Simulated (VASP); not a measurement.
# Electronic density of states of CO₂

CO₂ (space group I4̄2d, No. 122); a = 3.930 Å and c = 5.942 Å. Calculated in VASP with the PBEsol functional (12 × 12 × 12 k-points). The cell was relaxed with PBEsol. Zero is the top of the valence band.

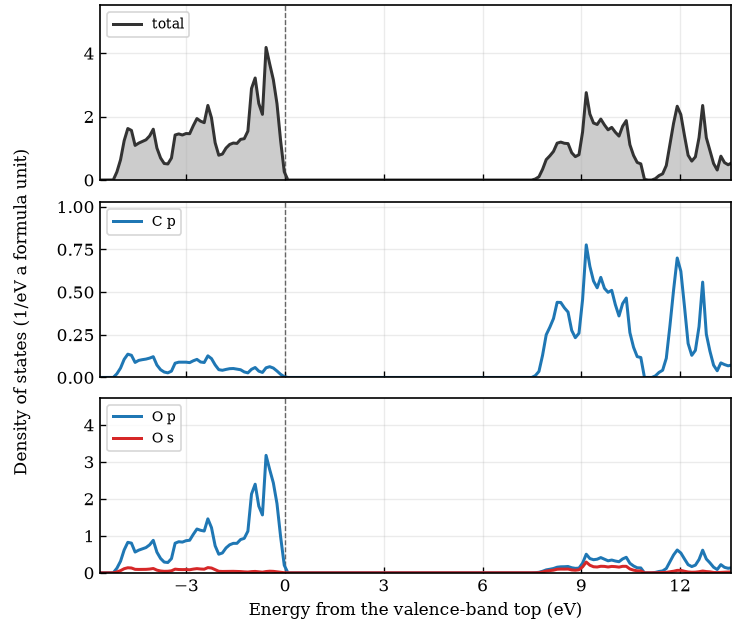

## Exercises

1. How wide is the gap?
2. Which orbitals make up the uppermost eV of the valence band?
3. And the first eV of empty states?

## Answers

1. 7.54 eV.
2. Mostly O p (about 75 %).
3. Mainly C p (about 35 %).

Gaps from PBEsol tend to fall short of measured ones. The curves by orbital and the shares of the total count only what lies inside spheres round the atoms; the rest lies between them.

Measured cost: 50 s on 4 MPI ranks of AMD EPYC 9R14 (Zen 4), shared host (VASP, SCF and DOS, PBEsol, CO2, 6 atoms, k-mesh 12×12×12, cutoff 520 eV).
